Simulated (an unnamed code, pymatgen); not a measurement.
# Which functional gets the lattice constants of Bi₄Te₃ right?

Pilsenite (Bi₄Te₃) (space group R3̄m, No. 166); a = 4.451 Å and c = 41.888 Å, as measured (doi:10.1107/S0567740879002788). The cell and the atoms were relaxed at zero pressure with seven functionals in the unnamed code.

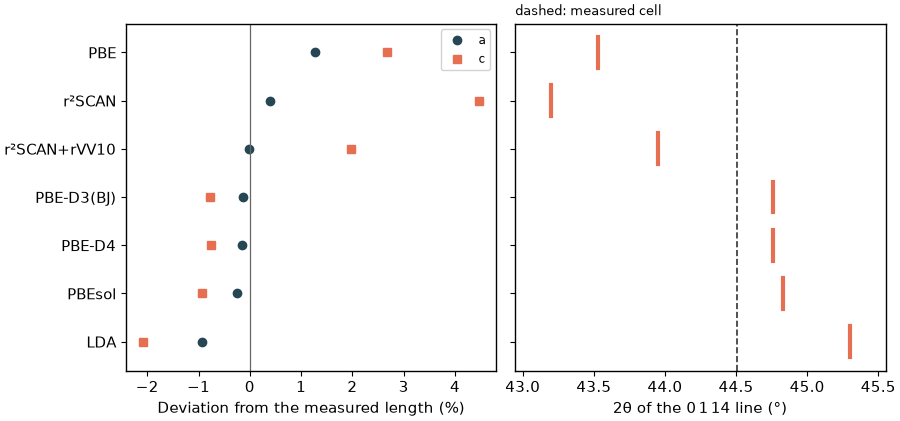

PBE-D4 and PBE-D3(BJ) come closest to the measured volume (−1.1 % and −1.0 %); LDA gives the smallest cell (−3.9 %) and PBE the largest (+5.3 %). LDA, PBEsol and PBE follow in their usual order: LDA binds most strongly, PBE least. The dispersion correction in PBE-D4 makes the cell's volume 6.1 % smaller than with PBE alone, most of all along c. In a powder pattern that matters: with Co Kα radiation (1.7903 Å) the (0 1 14) line stands at 44.51° for the measured cell and between 43.20° and 45.30° for the computed ones. The computed cells leave out thermal expansion and zero-point motion, which usually make a real cell slightly larger; the temperature of the measurement isn't recorded.

| functional | a (Å) | c (Å) | volume (%) |
| --- | --- | --- | --- |
| measured | 4.451 | 41.888 |  |
| LDA | 4.410 | 41.014 | −3.9 |
| PBEsol | 4.440 | 41.501 | −1.4 |
| PBE-D4 | 4.444 | 41.567 | −1.1 |
| PBE-D3(BJ) | 4.445 | 41.562 | −1.0 |
| r²SCAN+rVV10 | 4.450 | 42.716 | +1.9 |
| r²SCAN | 4.468 | 43.763 | +5.3 |
| PBE | 4.508 | 43.007 | +5.3 |

Wall times of the underlying runs (Bi4Te3), all on 4 threads of Arm Neoverse V2, shared host:

| program | run | level | atoms | k-mesh | cutoff | wall time |
| --- | --- | --- | --- | --- | --- | --- |
| pymatgen | X-ray powder pattern | – | – | – | – | 1.3 s |
| unnamed code | cell relaxation | PBE | 7 | 9×9×9 | 420 eV | 1.8 min |
| unnamed code | cell relaxation | LDA | 7 | 9×9×9 | 420 eV | 79 s |
| unnamed code | cell relaxation | PBEsol | 7 | 9×9×9 | 420 eV | 78 s |
| unnamed code | cell relaxation | PBE-D3(BJ) | 7 | 9×9×9 | 420 eV | 85 s |
| unnamed code | cell relaxation | PBE-D4 | 7 | 9×9×9 | 420 eV | 77 s |
| unnamed code | cell relaxation | r2SCAN | 7 | 9×9×9 | 500 eV | 3.5 min |
| unnamed code | cell relaxation | r2SCAN+rVV10 | 7 | 9×9×9 | 500 eV | 4.2 min |
